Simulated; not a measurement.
Take the following structure.

```
Si
1.0
     3.62929    0.00000    0.00000
    -1.81465    3.14306    0.00000
     0.00000    0.00000    6.03066
Si
4
Direct
  0.33333 0.66667 0.06383
  0.66667 0.33333 0.56383
  0.33333 0.66667 0.43617
  0.66667 0.33333 0.93617
```

**Interpret the file: composition, symmetry and coordination.**

The element is silicon. Its lattice is primitive hexagonal, its space group P6_3/mmc (No. 194). Prototype: hexagonal diamond (lonsdaleite type). The cell holds four atoms. The neighbours of Si are four Si in a tetrahedral arrangement at 2.23 to 2.25 Å. The bonds build a three-dimensional framework.

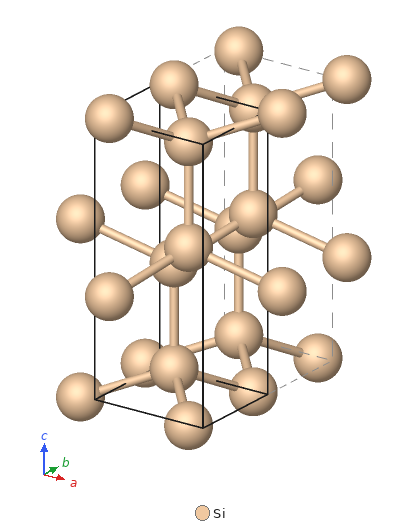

Shown here is a ball-and-stick view of the crystal, taken slightly off an axis. The drawing covers 1×2×1 cells, and the solid lines enclose one conventional unit cell. Neighbours across the faces are drawn wherever a bond reaches them. Colours: silicon light orange.

The structure comes from a structure listed in the Materials Project. The cell was then strained or its atoms displaced on purpose. The atoms were relaxed in a fixed cell with DFT PBE, scalar-relativistic, plane waves, PAW.

At this level of theory the cell isn't at rest (compressed, at 22 GPa), so its distances can differ from those at equilibrium, the more so the softer the solid.

The PBE elastic-constant run behind this (4 atoms in its input) took 3.8 min of wall time on one thread of Intel Xeon Platinum 8259CL (Skylake/Cascade Lake), with a peak memory of 0.61 GiB. Command: `dft run input.yaml --threads 1 --pin off --max-ram 3072MiB --backend cpu --events-out ev --progress --plain --runs-dir out`. The host was shared, and the program was a development build.
